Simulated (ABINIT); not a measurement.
## BeB: optical-spectrum calculation (part 1 of 2)

The run: optical-spectrum calculation of BeB (R3m, 2 atoms in the cell). Method and program: Kohn-Sham DFT of a periodic cell, LDA, PseudoDojo NC SR LDA v0.4.1 standard, no spin polarisation (ABINIT 10.8.3).

The structure was made by swapping elements on the sites of another compound; it need not be a known phase. The geometry was changed: volume scaled by 1.08.

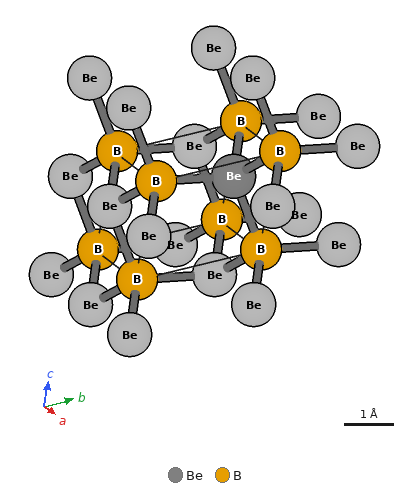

*The input geometry (ball-and-stick view of the cell of the calculation, seen slightly off an axis; neighbours outside the cell are drawn fainter). An atom can appear more than once, as a periodic image.*

Near neighbours in the periodic cell (some may lie outside the picture): Be has 4 B at 1.69 to 1.71 Å; B has 4 Be at 1.69 to 1.71 Å.

## Input file
```
ndtset 3

pp_dirpath "./"
pseudos "Be.upf, B.upf"

structure "poscar:POSCAR"
natom 2
chkprim 0
chksymtnons 0
tolsym 1.0e-6

ecut 44.0

ngkpt 12 12 12
nshiftk 1
shiftk 0.0 0.0 0.0
istwfk *1

ixc 7

occopt 3
tsmear 0.05 eV

nstep 80

iomode 3
prteig 0
prtebands 0

nband1 8
tolvrs1 1.0e-12
prtden1 1
prtwf1 0
kptopt1 1

iscf2 -3
getden2 1
nband2 14
nbdbuf2 4
tolwfr2 1.0e-12
nstep2 120
prtden2 0
kptopt2 1

optdriver3 8
wfk_task3 "wfk_optics_fullbz"
getwfk3 2
nband3 10
kptopt3 1
prtevk3 1
inclvkb3 2
```

## File POSCAR
```
BeB
1.0
    1.3912795319      0.8032556127      2.2303241272
   -1.3912795319      0.8032556127      2.2303241272
    0.0000000000     -1.6065112255      2.2303241272
Be B
1 1
Direct
    0.7556926600      0.7556926600      0.7556926600  Be
    0.0113060300      0.0113060300      0.0113060300  B
```

## File optic.abi
```
&FILES
 ddkfile_1 = 'runo_DS3_1_EVK.nc',
 ddkfile_2 = 'runo_DS3_2_EVK.nc',
 ddkfile_3 = 'runo_DS3_3_EVK.nc',
 wfkfile = 'runo_DS3_WFK.nc'
/
&PARAMETERS
 broadening = 0.003675,
 domega = 0.002,
 maxomega = 0.8,
 scissor = 0.000000,
 tolerance = 0.002
/
&COMPUTATIONS
 num_lin_comp = 2,
 lin_comp = 11,33,
 num_nonlin_comp = 0
/
```

Hardware: 1 thread of Intel Xeon @ 2.50GHz (Skylake/Cascade Lake), 64 GiB of memory available, shared host.

Command:
```bash
abinit run.abi > log 2>&1
optic optic.abi > optic.log 2>&1
```

## Output
```
.Version 10.8.3 of ABINIT
 DATASET    1 : space group R3 m (#160); Bravais hR (rhombohedral)
================================================================================
 Values of the parameters that define the memory need for DATASET  1.
     intxc =       0    ionmov =       0      iscf =       7    lmnmax =       4
     lnmax =       4     mgfft =      32  mpssoang =       2    mqgrid =    3001
     natom =       2  nloc_mem =       1    nspden =       1   nspinor =       1
    nsppol =       1      nsym =       6    n1xccc =    2501    ntypat =       2
    occopt =       3   xclevel =       1
       mpw =        1422          nfft =       32768          nkpt =         189
================================================================================
================================================================================

 DATASET    2 : space group R3 m (#160); Bravais hR (rhombohedral)
================================================================================
 Values of the parameters that define the memory need for DATASET  2.
     intxc =       0    ionmov =       0      iscf =      -3    lmnmax =       4
     lnmax =       4     mgfft =      32  mpssoang =       2    mqgrid =    3001
     natom =       2  nloc_mem =       1    nspden =       1   nspinor =       1
    nsppol =       1      nsym =       6    n1xccc =    2501    ntypat =       2
    occopt =       3   xclevel =       1
       mpw =        1422          nfft =       32768          nkpt =         189
================================================================================
================================================================================

 DATASET    3 : space group R3 m (#160); Bravais hR (rhombohedral)
================================================================================
 Values of the parameters that define the memory need for DATASET  3.
     intxc =       0    ionmov =       0      iscf =       7    lmnmax =       4
     lnmax =       4     mgfft =      32  mpssoang =       2    mqgrid =    3001
     natom =       2  nloc_mem =       1    nspden =       1   nspinor =       1
    nsppol =       1      nsym =       6    n1xccc =    2501    ntypat =       2
    occopt =       3   xclevel =       1
       mpw =        1422          nfft =       32768          nkpt =         189
================================================================================
================================================================================

--------------------------------------------------------------------------------
------------- Echo of variables that govern the present computation ------------
--------------------------------------------------------------------------------
 -outvars: echo values of preprocessed input variables --------
            acell      1.0000000000E+00  1.0000000000E+00  1.0000000000E+00 Bohr
              amu      9.01218200E+00  1.08110000E+01
          chkprim           0
      chksymtnons           0
             ecut      4.40000000E+01 Hartree
           getden1          0
           getden2          1
           getden3          0
           getwfk1          0
           getwfk2          0
           getwfk3          2
             iscf1          7
             iscf2         -3
             iscf3          7
                       outvar_i_n : Printing only first  50 k-points.
              ixc           7
           jdtset        1    2    3
                       outvar_i_n : Printing only first  50 k-points.
         kptrlatt       12    0    0      0   12    0      0    0   12
          kptrlen      6.23309558E+01
            natom           2
            nband1          8
            nband2         14
            nband3         10
           nbdbuf1          0
           nbdbuf2          4
           nbdbuf3          0
           ndtset           3
            ngfft          32      32      32
             nkpt         189
            nstep1         80
            nstep2        120
            nstep3         80
             nsym           6
           ntypat           2
                       prtocc : prtvol=0, do not print more k-points.
                       prtocc : prtvol=0, do not print more k-points.
                       prtocc : prtvol=0, do not print more k-points.
           occopt           3
        optdriver1          0
        optdriver2          0
        optdriver3          8
           prtden1          1
           prtden2          0
           prtden3          1
        prtebands           0
           prteig           0
           prtevk1          0
           prtevk2          0
           prtevk3          1
            prtwf1          0
            prtwf2          1
            prtwf3          1
            rprim      2.6291372799E+00  1.5179331171E+00  4.2147017724E+00
                      -2.6291372799E+00  1.5179331171E+00  4.2147017724E+00
                       0.0000000000E+00 -3.0358662344E+00  4.2147017724E+00
          spgroup         160
           tolsym      1.00000000E-06
           tolvrs1     1.00000000E-12
           tolvrs2     0.00000000E+00
           tolvrs3     0.00000000E+00
           tolwfr1     0.00000000E+00
           tolwfr2     1.00000000E-12
           tolwfr3     0.00000000E+00
           tsmear      1.83746611E-03 Hartree
            typat      1  2
         wfk_task1          0
         wfk_task2          0
         wfk_task3          7
                       outvars : Printing only first  50 k-points.
           xangst      1.1891968861E-16 -7.5569438904E-11  5.0563187170E+00
                      -5.7225693228E-20 -1.1306030970E-12  7.5648334476E-02
            xcart      2.2472564245E-16 -1.4280554302E-10  9.5550575805E+00
                      -1.0814088757E-19 -2.1365302104E-12  1.4295463404E-01
             xred      7.5569266000E-01  7.5569266000E-01  7.5569266000E-01
                       1.1306030000E-02  1.1306030000E-02  1.1306030000E-02
            znucl        4.00000    5.00000

================================================================================

 chkinp: Checking input parameters for consistency, jdtset=   1.

 chkinp: Checking input parameters for consistency, jdtset=   2.

 chkinp: Checking input parameters for consistency, jdtset=   3.

================================================================================
== DATASET  1 ==================================================================

--- !DatasetInfo
iteration_state: {dtset: 1, }
dimensions: {natom: 2, nkpt: 189, mband: 8, nsppol: 1, nspinor: 1, nspden: 1, mpw: 1422, }
cutoff_energies: {ecut:  44.0, pawecutdg:  -1.0, }
electrons: {nelect:   7.00000000E+00, charge:   0.00000000E+00, occopt:   3.00000000E+00, tsmear:   1.83746611E-03, }
meta: {optdriver: 0, ionmov: 0, optcell: 0, iscf: 7, paral_kgb: 0, }
...

 Exchange-correlation functional for the present dataset will be:
  LDA: Perdew-Wang 92 LSD fit to Ceperley-Alder data - ixc=7
  J.P.Perdew and Y.Wang, PRB 45, 13244 (1992)

 Real(R)+Recip(G) space primitive vectors, cartesian coordinates (Bohr,Bohr^-1):
 R(1)=  2.6291373  1.5179331  4.2147018  G(1)=  0.1901765  0.1097984  0.0790882
 R(2)= -2.6291373  1.5179331  4.2147018  G(2)= -0.1901765  0.1097984  0.0790882
 R(3)=  0.0000000 -3.0358662  4.2147018  G(3)=  0.0000000 -0.2195969  0.0790882
 Unit cell volume ucvol=  1.0092157E+02 bohr^3
 Angles (23,13,12)=  6.08172214E+01  6.08172214E+01  6.08172214E+01 degrees

 getcut: wavevector=  0.0000  0.0000  0.0000  ngfft=  32  32  32
         ecut(hartree)=     44.000   => boxcut(ratio)=   2.06349

--- Pseudopotential description ------------------------------------------------
- pspini: atom type   1  psp file is ./Be.upf
   4.00000   4.00000  180309                  znucl, zion, pspdat
12 -1012 1 -1 1358                            pspcod,pspxc,lmax,lloc,mmax
     nproj     2     2

- pspini: atom type   2  psp file is ./B.upf
   5.00000   3.00000  180309                  znucl, zion, pspdat
12 -1012 1 -1 1498                            pspcod,pspxc,lmax,lloc,mmax
     nproj     2     2

   4.15491802E+01                                ecore*ucvol(ha*bohr**3)
--------------------------------------------------------------------------------

================================================================================

--- !BeginCycle
iteration_state: {dtset: 1, }
solver: {iscf: 7, nstep: 80, nline: 4, wfoptalg: 0, }
tolerances: {tolvrs: 1.00E-12, }
...

     iter   Etot(hartree)      deltaE(h)  residm     vres2
 ETOT  1  -16.614933607071    -1.661E+01 1.928E-01 1.823E+01
 ETOT  2  -16.632665750599    -1.773E-02 2.775E-02 2.508E-01
 ETOT  3  -16.632687484910    -2.173E-05 2.955E-03 2.815E-03
 ETOT  4  -16.632687804291    -3.194E-07 1.707E-03 9.566E-05
 ETOT  5  -16.632687818230    -1.394E-08 2.087E-03 5.148E-07
 ETOT  6  -16.632687818275    -4.557E-11 1.720E-03 1.121E-08
 ETOT  7  -16.632687818277    -1.677E-12 1.324E-03 4.373E-11
 ETOT  8  -16.632687818277     4.619E-14 7.156E-04 4.358E-13

 At SCF step    8       vres2   =  4.36E-13 < tolvrs=  1.00E-12 =>converged.

 Cartesian components of stress tensor (hartree/bohr^3)
  sigma(1 1)= -2.22097643E-03  sigma(3 2)=  2.77745537E-14
  sigma(2 2)= -2.22097643E-03  sigma(3 1)=  0.00000000E+00
  sigma(3 3)= -1.58329034E-03  sigma(2 1)=  0.00000000E+00
```

Timing: the ABINIT run behind this (2 atoms in its input) took 2.2 min (wall time) on one thread of Intel Xeon Platinum 8259CL (Skylake/Cascade Lake). The machine was shared with other jobs.
